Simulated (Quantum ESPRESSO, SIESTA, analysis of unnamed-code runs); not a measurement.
# Si_i (4-fold void) in SiC (F-43m): levels and formation energies (SIESTA), part 2 of 3

Question: at which Fermi levels does Si_i (4-fold void) in SiC (F-43m) change its charge? Model: a cell of 54 host atoms with 1 Si put in.

SIESTA 5.4.2; SIESTA numerical-orbital DFT, PBEsol, DZP basis, PseudoDojo 0.4.1 potentials converted to PSML; charged supercells in a uniform background, point-charge correction with alignment at far sites.

So far. Step 2 (Band edges): The gap at this level is 1.23 eV.

**3. Relaxing each charge state**

Level of this step: SIESTA numerical-orbital DFT, PBEsol, DZP basis, PseudoDojo 0.4.1 potentials converted to PSML; relaxation of all atoms of a defect supercell at fixed charge in a uniform background (SIESTA).

Each state starts from the atoms near the defect displaced at random, so that no symmetry of the ideal site is imposed. An odd electron count needs spin polarisation, and the total moment is held fixed to keep the state apart from its neighbours in spin. Charge +3 is shown in full.

defect.fdf

```
SystemName                      Si28C27
SystemLabel                     defect
NumberOfSpecies                 2
NumberOfAtoms                   55
%block ChemicalSpeciesLabel
  1   14 Si
  2    6 C
%endblock ChemicalSpeciesLabel
LatticeConstant                 1.0 Ang
%block LatticeVectors
     0.000003000     6.564408000     6.564408000
     6.564408000     0.000003000     6.564408000
     6.564408000     6.564408000     0.000003000
%endblock LatticeVectors
AtomicCoordinatesFormat         Fractional
%block AtomicCoordinatesAndAtomicSpecies
    -0.001243511    -0.002679488     0.006523156  1
     0.080542505     0.089228041     0.084087004  2
    -0.006573176     0.001828051     0.335400269  1
     0.087648287     0.077229169     0.418080371  2
    -0.002128914     0.005720355     0.667549599  1
     0.083332324     0.083332324     0.749998991  2
     0.002217985     0.326903200     0.000912163  1
     0.079441745     0.417455788     0.089209723  2
     0.002031216     0.326890832     0.334393071  1
     0.083332324     0.416665657     0.416665657  2
     0.000001066     0.333334400     0.666667733  1
     0.083332324     0.416665657     0.749998991  2
     0.000001066     0.666667733     0.000001066  1
     0.080802661     0.756527214     0.080624150  2
    -0.001858643     0.672648566     0.333542698  1
     0.077073189     0.750153596     0.419415539  2
     0.002590742     0.670274492     0.666660075  1
     0.086110726     0.744452951     0.754185328  2
     0.338203234     0.002315099    -0.002333572  1
     0.416406068     0.081694892     0.089451340  2
     0.327396796     0.003804806     0.332666983  1
     0.420902094     0.085710000     0.410854384  2
     0.333334400     0.000001066     0.666667733  1
     0.417598429     0.081441017     0.745325122  2
     0.332856159     0.339503329    -0.001513904  1
     0.416665657     0.416665657     0.083332324  2
     0.333334400     0.333334400     0.333334400  1
     0.413842784     0.413700711     0.423060085  2
     0.333334400     0.333334400     0.666667733  1
     0.416665657     0.416665657     0.749998991  2
     0.339125363     0.663865996    -0.003959664  1
     0.414932193     0.755804422     0.078745085  2
     0.329349803     0.663642242     0.334788241  1
     0.410452659     0.753015681     0.419877230  2
     0.333151177     0.672411456     0.661704287  1
     0.416665657     0.749998991     0.749998991  2
     0.666245264    -0.001029650     0.006005889  1
     0.749998991     0.083332324     0.083332324  2
     0.666667733     0.000001066     0.333334400  1
     0.747911545     0.081211107     0.423259019  2
     0.666667733     0.000001066     0.666667733  1
     0.749998991     0.083332324     0.749998991  2
     0.666667733     0.333334400     0.000001066  1
     0.749998991     0.416665657     0.083332324  2
     0.666667733     0.333334400     0.333334400  1
     0.749998991     0.416665657     0.416665657  2
     0.666667733     0.333334400     0.666667733  1
     0.749998991     0.416665657     0.749998991  2
     0.668891226     0.671194352    -0.001160403  1
     0.752195527     0.743728026     0.083701317  2
     0.663566081     0.672218077     0.334811123  1
     0.749998991     0.749998991     0.416665657  2
     0.666667733     0.666667733     0.666667733  1
     0.749998991     0.749998991     0.749998991  2
     0.245395485     0.922614887     0.248811130  1
%endblock AtomicCoordinatesAndAtomicSpecies
%block kgrid.MonkhorstPack
    2   0   0  0.50
    0   2   0  0.50
    0   0   2  0.50
%endblock kgrid.MonkhorstPack
XC.Functional                   GGA
XC.Authors                      PBEsol
PAO.BasisSize                   DZP
PAO.EnergyShift                 0.005 Ry
Mesh.Cutoff                     300 Ry
NetCharge                       3.0
Spin                            polarized
%block DM.InitSpin
     3   0.200
    19   0.200
    21   0.200
    33   0.200
    55   0.200
%endblock DM.InitSpin
Spin.Fix                        true
Spin.Total                      1.0
OccupationFunction              FD
ElectronicTemperature           0.01 eV
MaxSCFIterations                150
SCF.MustConverge                true
SCF.Mixer.Method                Pulay
SCF.Mixer.Weight                0.1
SCF.Mixer.History               10
SCF.DM.Tolerance                3.0e-4
SCF.H.Tolerance                 3.0e-3 eV
WriteForces                     true
Charge.Mulliken                 end
SaveRho                         true
SaveElectrostaticPotential      true
Charge.Hirshfeld                end
Charge.Voronoi                  end
MD.TypeOfRun                    Broyden
MD.Steps                        90
MD.MaxForceTol                  0.04 eV/Ang
MD.MaxDispl                     0.15 Ang
WriteCoorStep                   true
AtomCoorFormatOut               Fractional
```

The run is started by

```bash
OMP_NUM_THREADS=1 siesta defect.fdf > defect.out
```

What it wrote:

```text
Version         : 5.4.2

                           ***********************
                           *  WELCOME TO SIESTA  *
                           ***********************

[...]
reinit: Reading from file defect.fdf

reinit: -----------------------------------------------------------------------
reinit: System Name: Si28C27
reinit: -----------------------------------------------------------------------
reinit: System Label: defect
reinit: -----------------------------------------------------------------------

[...]
initatom: Reading input for the pseudopotentials and atomic orbitals ----------
Species number:   1 Atomic number:   14 Label: Si
Species number:   2 Atomic number:    6 Label: C

[... pseudopotential checks and orbital generation ...]

prinput: Basis input

PAO.BasisType split

%block ChemicalSpeciesLabel
    1   14 Si                      # Species index, atomic number, species label
    2    6 C                       # Species index, atomic number, species label
%endblock ChemicalSpeciesLabel

%block PAO.Basis                 # Define Basis set
# WARNING: This information might be incomplete!
Si                    2                    # Species label, number of l-shells
 n=3   0   2                         # n, l, Nzeta
   5.819      3.988
   1.000      1.000
 n=3   1   2 P   1                   # n, l, Nzeta, Polarization, NzetaPol
   7.489      5.207
   1.000      1.000
C                     2                    # Species label, number of l-shells
 n=2   0   2                         # n, l, Nzeta
   4.859      3.157
   1.000      1.000
 n=2   1   2 P   1                   # n, l, Nzeta, Polarization, NzetaPol
   5.984      3.889
   1.000      1.000
%endblock PAO.Basis

prinput: ----------------------------------------------------------------------

coor:   Atomic-coordinates input format  =     Fractional

[...]
siesta: System type = bulk

initatomlists: Number of atoms, orbitals, and projectors:     55   715   720

[... echo of the settings ...]

siesta: k-grid: Number of k-points = 4
siesta: k-points from Monkhorst-Pack grid
siesta: k-cutoff (effective) =     9.283 Ang
siesta: k-point supercell and displacements
siesta: k-grid:     2     0     0      0.500
siesta: k-grid:     0     2     0      0.500
siesta: k-grid:     0     0     2      0.500

diag: Algorithm                                     = D&C
diag: Absolute tolerance                            =  0.100E-15
diag: Orthogonalization factor                      =  0.100E-05

superc: Internal auxiliary supercell:     3 x     3 x     3  =      27
superc: Number of atoms, orbitals, and projectors:   1485  19305  19440

                     ====================================
                        Begin Broyden opt. move =      0
                     ====================================

[...]
superc: Internal auxiliary supercell:     3 x     3 x     3  =      27
superc: Number of atoms, orbitals, and projectors:   1485  19305  19440

outcell: Unit cell vectors (Ang):
        0.000003    6.564408    6.564408
        6.564408    0.000003    6.564408
        6.564408    6.564408    0.000003

outcell: Cell vector modules (Ang)   :    9.283475    9.283475    9.283475
outcell: Cell angles (23,13,12) (deg):     60.0000     60.0000     60.0000
outcell: Cell volume (Ang**3)        :    565.7394
[...]
Initializing Density Matrix...

[...]
DM filled with atomic data (user-defined):
Note: For starting DM, Qtot, Tr[D*S] =        217.00000000        220.00000000

InitMesh: MESH = 80 x 80 x 80 = 512000
InitMesh: Mesh cutoff (required, used) =   300.000   307.859 Ry

[...]
iscf     Eharris(eV)        E_KS(eV)     FreeEng(eV)     dDmax     Ef_up Ef_dn(eV) dHmax(eV)
   scf:    1    -7267.459398    -7554.311631    -7554.311631  0.922049 -6.573873 -8.128410  8.066421
[...]
scf:    2    -6767.719008    -7339.547328    -7339.553373  0.387696 -5.021956 -5.153823 43.584543
[...]
scf:    3    -7580.778351    -7595.133224    -7595.133224  0.384817 -6.578922 -7.498146  4.329001
[...]
scf:    4    -7611.405278    -7607.414648    -7607.417872  0.063892 -6.337949 -6.872643  2.182858
[...]
scf:    5    -7607.396170    -7607.690091    -7607.690140  0.063660 -6.161859 -6.780359  1.037787
[...]
scf:    6    -7607.778774    -7607.744915    -7607.745507  0.006684 -6.195551 -6.789825  0.451622
[...]
scf:    7    -7607.768216    -7607.775454    -7607.779649  0.019113 -6.228528 -6.779974  0.258691
[...]
scf:    8    -7607.770371    -7607.773247    -7607.777567  0.002656 -6.233765 -6.783496  0.357359
[...]
scf:    9    -7607.784280    -7607.786723    -7607.789732  0.014366 -6.219102 -6.777884  0.118166
[...]
scf:   10    -7607.787528    -7607.787618    -7607.791186  0.003869 -6.223923 -6.777173  0.020186
[...]
spin moment: {S} , |S| = {        0.0        0.0    1.00000 }     1.00000

SCF Convergence by DM+H criterion
max |DM_out - DM_in|         :     0.0000792671
max |H_out - H_in|      (eV) :     0.0014581029
SCF cycle converged after 15 iterations

Using DM_out to compute the final energy and forces

siesta: E_KS(eV) =            -7607.7878

siesta: E_KS - E_eggbox =     -7607.7878

siesta: Atomic forces (eV/Ang):
[... rows ...]
[...]
====================================

[...]
Re-using DM from previous geometries...
Number of DMs in history: 1
 DM extrapolation coefficients:
1   1.00000
New DM after history re-use:

[...]
iscf     Eharris(eV)        E_KS(eV)     FreeEng(eV)     dDmax     Ef_up Ef_dn(eV) dHmax(eV)
   scf:    1    -7615.155915    -7615.155655    -7615.155655  0.008778 -5.062737 -6.656191  0.018396
[...]
scf:    2    -7615.154466    -7615.155317    -7615.155317  0.000530 -5.062129 -6.655610  0.053435
[...]
scf:    3    -7615.155790    -7615.155700    -7615.155700  0.000397 -5.062606 -6.656065  0.001169
[...]
scf:    4    -7615.155702    -7615.155701    -7615.155701  0.000016 -5.062639 -6.656097  0.000517
     spin moment: {S} , |S| = {        0.0        0.0    1.00000 }     1.00000

SCF Convergence by DM+H criterion
[...]
SCF cycle converged after 4 iterations

[...]
siesta: E_KS(eV) =            -7615.1557

siesta: Atomic forces (eV/Ang):
     1   -0.000724   -0.014916   -0.011362
     2   -0.000876   -0.016995   -0.005586
     3   -0.006330    0.001574    0.016053
     4   -0.001529   -0.000624    0.011283
     5   -0.001982   -0.008740    0.006989
     6    0.002229   -0.007903   -0.002525
     7   -0.000968   -0.009212    0.001947
     8   -0.001323   -0.007120    0.003589
     9   -0.000430    0.002566    0.011681
    10    0.005101    0.004268    0.002891
[...]
51   -0.001933    0.011229    0.014446
    52    0.008847    0.009074    0.002658
    53    0.009442   -0.001228   -0.005039
    54    0.003479   -0.006005    0.003251
    55   -0.010908    0.003905   -0.009941
   Tot    0.005173   -0.002488    0.003625
   Max    0.030904
   Res    0.007122    sqrt( Sum f_i^2 / 3N )
   Max    0.030904    constrained

Stress tensor Voigt[x,y,z,yz,xz,xy] (kbar):      -66.50      -66.51      -66.53        2.86        3.94        3.18
[...]
outcoor: Relaxed atomic coordinates (fractional):
   -0.00025097   -0.00230424    0.00027172   1       1  Si
    0.08719353    0.07982254    0.08825829   2       2  C
   -0.03734540    0.01243230    0.34716977   1       3  Si
    0.08572285    0.07998529    0.41389592   2       4  C
   -0.00085203   -0.00246797    0.67106379   1       5  Si
    0.08349518    0.08413203    0.75029730   2       6  C
   -0.00063038    0.33713555    0.00032638   1       7  Si
    0.08282901    0.41770712    0.08388735   2       8  C
   -0.00124587    0.33705431    0.33150265   1       9  Si
    0.08307210    0.41678638    0.41755219   2      10  C
   -0.00161415    0.33415361    0.66758621   1      11  Si
    0.08318387    0.41661744    0.75033552   2      12  C
   -0.00029988    0.66691849    0.00071802   1      13  Si
    0.08312429    0.75019213    0.08350245   2      14  C
   -0.00087653    0.66672685    0.33107610   1      15  Si
    0.08626693    0.75464826    0.41344985   2      16  C
   -0.00078548    0.66652963    0.67078786   1      17  Si
    0.08279300    0.74994291    0.75148165   2      18  C
    0.34617990    0.01259531   -0.03566571   1      19  Si
    0.41277251    0.08036680    0.08707950   2      20  C
[...]
0.74895300    0.41663014    0.41788991   2      46  C
    0.66671737    0.33405752    0.66784464   1      47  Si
    0.74987111    0.41701569    0.75037433   2      48  C
    0.66988938    0.66663999    0.00010810   1      49  Si
    0.75042408    0.75005929    0.08384337   2      50  C
    0.66935562    0.66642686    0.33147037   1      51  Si
    0.74920437    0.75075111    0.41742263   2      52  C
    0.66701083    0.66559378    0.66739975   1      53  Si
    0.74932893    0.75055762    0.75017790   2      54  C
    0.24717655    0.91817294    0.24908379   1      55  Si

[...]
siesta: Final energy (eV):
siesta:  Band Struct. =   -2787.922163
siesta:       Kinetic =    4240.549762
siesta:       Hartree =     843.873027
[...]
siesta:         Exch. =   -2457.461624
siesta:         Corr. =    -308.109204
[...]
siesta:   Exch.-corr. =   -2765.570828
siesta:  Ion-electron =   -5722.565248
siesta:       Ion-ion =   -4211.442414
[...]
siesta:         Total =   -7615.155701
siesta:      Fermi_up =      -5.062639
siesta:      Fermi_dn =      -6.656097

siesta: Stress tensor (static) (eV/Ang**3):
siesta:    -0.041507    0.001982    0.002458
siesta:     0.001982   -0.041513    0.001788
siesta:     0.002458    0.001788   -0.041524

siesta: Cell volume =        565.739362 Ang**3

siesta: Pressure (static):
siesta:                Solid            Molecule  Units
siesta:           0.00045215          0.00044964  Ry/Bohr**3
siesta:           0.04151448          0.04128381  eV/Ang**3
siesta:          66.51352633         66.14395237  kBar

[...]
mulliken: Qtot =      109.000

[...]
mulliken: Qtot =      108.000

Mulliken Atomic Populations:
Atom #   charge [q] valence [e]      Sz [e]  Species
     1    -0.052093    4.052093    0.018542  Si
     2     0.108224    3.891776    0.013499  C
     3    -0.040093    4.040093    0.059505  Si
     4     0.106784    3.893216    0.015804  C
     5    -0.053022    4.053022    0.021381  Si
     6     0.137805    3.862195    0.002231  C
     7    -0.054134    4.054134    0.023906  Si
     8     0.151825    3.848175    0.002235  C
     9    -0.053551    4.053551    0.021210  Si
    10     0.138412    3.861588    0.002246  C
    11    -0.065126    4.065126    0.009972  Si
    12     0.137863    3.862137    0.001829  C
    13    -0.053710    4.053710    0.009139  Si
    14     0.150749    3.849251    0.001850  C
    15    -0.051673    4.051673    0.018709  Si
    16     0.107219    3.892781    0.013772  C
    17    -0.053598    4.053598    0.024108  Si
    18     0.151571    3.848429    0.002297  C
    19    -0.043025    4.043025    0.059851  Si
    20     0.106432    3.893568    0.015979  C
[...]
46     0.137872    3.862128    0.001947  C
    47    -0.064499    4.064499    0.010534  Si
    48     0.158691    3.841309   -0.001669  C
    49    -0.053593    4.053593    0.024317  Si
    50     0.151537    3.848463    0.002336  C
    51    -0.053725    4.053725    0.021758  Si
    52     0.137483    3.862517    0.002451  C
    53    -0.065075    4.065075    0.010119  Si
    54     0.136899    3.863101    0.001928  C
    55     0.661329    3.338671    0.162490  Si
 Total     3.000000                1.000000

[...]
Job completed
```

The steps and moves of this run count from the displaced start.

Relaxation path:

```tsv
step	energy less that of the first step (eV)	largest force (eV/Å)
0	0.0000	15.4024
1	-5.4732	8.1898
2	-7.0075	2.6333
3	-7.3023	0.6237
4	-7.3442	0.2708
5	-7.3581	0.1289
6	-7.3625	0.0817
7	-7.3658	0.0639
8	-7.3670	0.0442
9	-7.3679	0.0311
```

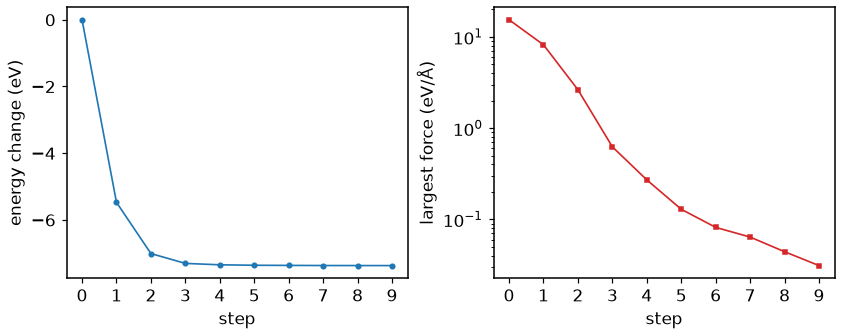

Energy and largest force along the relaxation.

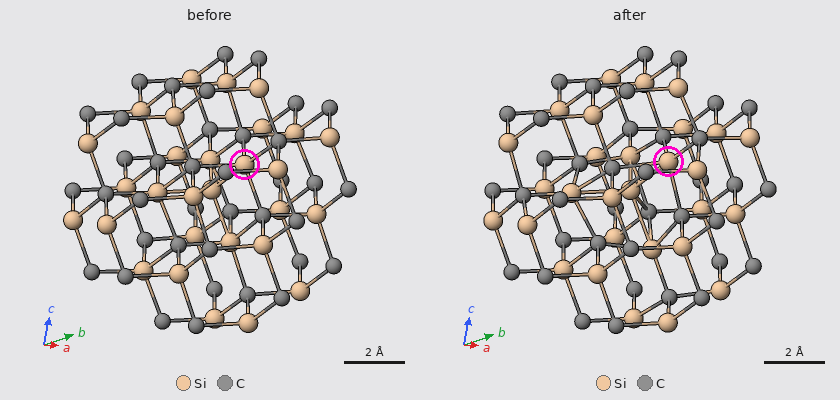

Before and after: the atoms that start within 5 Å of the centre. Si21, which moves most, is ringed if it is among them.

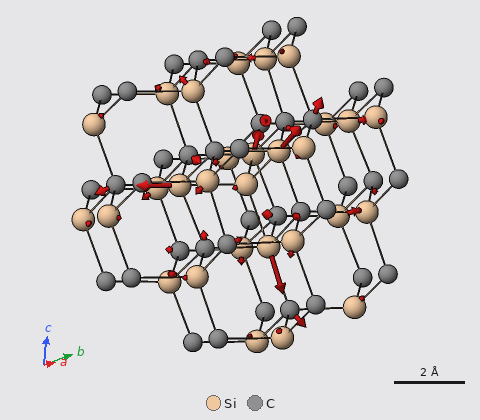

Displacements in the relaxation near the centre, exaggerated; the longest in the cell stands for 0.28 Å.

The atoms that moved most (Å):

```tsv
atom	dx	dy	dz	length
Si21	0.130	0.192	0.157	0.280
Si19	-0.151	-0.166	0.120	0.255
Si33	-0.134	0.169	-0.103	0.239
Si3	0.147	-0.125	-0.132	0.234
C40	0.057	-0.108	-0.052	0.133
C22	0.096	0.074	0.025	0.124
C28	-0.088	0.044	-0.035	0.105
C24	-0.026	-0.052	0.085	0.103
```

Neighbours of Si55 at the end:

```tsv
atom	distance (Å)
C2	2.106
C16	2.130
C32	2.135
C4	2.144
C20	2.152
Si3	2.157
Si19	2.159
Si33	2.164
C34	2.165
Si21	2.167
```

Energies on the run's own zero. States near gap, by row:

```tsv
spin	k	band	energy (eV)	filled by count
up	0	105	-7.49	1
up	0	106	-7.488	1
up	0	107	-6.964	1
up	0	108	-6.962	1
up	0	109	-5.809	1
up	0	110	-4.833	0
up	0	111	-4.828	0
up	0	112	-4.281	0
up	0	113	-4.223	0
up	1	105	-7.651	1
up	1	106	-7.514	1
up	1	107	-7.288	1
up	1	108	-7.079	1
up	1	109	-5.756	1
up	1	110	-4.728	0
up	1	111	-4.216	0
up	1	112	-3.821	0
up	1	113	-3.682	0
down	0	104	-7.55	1
down	0	105	-7.48	1
down	0	106	-7.478	1
down	0	107	-6.954	1
down	0	108	-6.953	1
down	0	109	-5.666	0
down	0	110	-4.764	0
down	0	111	-4.759	0
down	0	112	-4.19	0
down	1	104	-7.642	1
down	1	105	-7.639	1
down	1	106	-7.505	1
down	1	107	-7.277	1
down	1	108	-7.07	1
down	1	109	-5.647	0
down	1	110	-4.644	0
down	1	111	-4.156	0
down	1	112	-3.751	0
```

(Continued in part 3 of 3.)

[Logs are printed without paths, hosts, clocks, repeated set-up lines and the standing remarks that a program may print on its own settings, such as how far it seeks lower states.]

[Hosts, paths, dates, database ids (printed as entryN), source tags and the programs' standing remarks are cut or masked in the printed files.]

[For some hosts the program warned that the k-mesh of the response run may be too coarse for force constants and the static dielectric constant; such warnings are not shown here.]

[Charge tables in the logs are Mulliken or Hirshfeld populations, whose sizes and signs can differ; where basis functions stand at a vacancy, SIESTA counts their charge against the missing atom's valence.]

[In relaxation paths of CP2K, step 0 can be the structure after the first move, since the trajectory file begins there, and the last row can be the final structure solved once more.]

[This study's Quantum ESPRESSO runs used version 7.5.]
